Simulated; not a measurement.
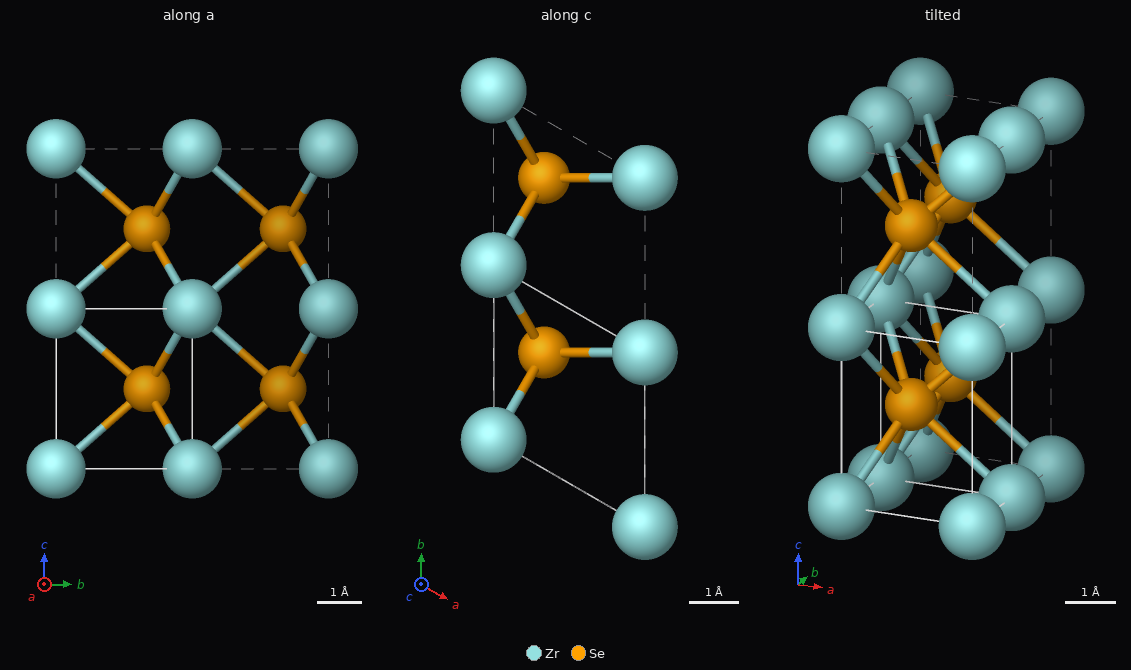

Ball-and-stick drawing of the structure, looking along the a axis, along the c axis and slightly off an axis. The drawing covers 1×2×2 cells, and the solid lines enclose one conventional unit cell.

Give a description of the structure.

It has the composition ZrSe. Symmetry: P-6m2 (No. 187), primitive hexagonal lattice. Type of structure: tungsten carbide (WC) type. One cell contains 1 Zr, 1 Se, 2 atoms in all. About every Zr there are six Se in a trigonal prismatic arrangement at about 2.8 Å. About every Se there are six Zr in a trigonal prismatic arrangement at about 2.8 Å. Not all metal-metal contacts are counted. The bonds build a three-dimensional framework.

The structure comes from a structure listed in the Materials Project. Earlier steps of the study may have refined or changed the cell and positions. It went into a calculation with the program.

A run of the PBE single point behind this (2 atoms in its input) took 17 s (wall time) on one thread (processor not recorded). The program was a development build.
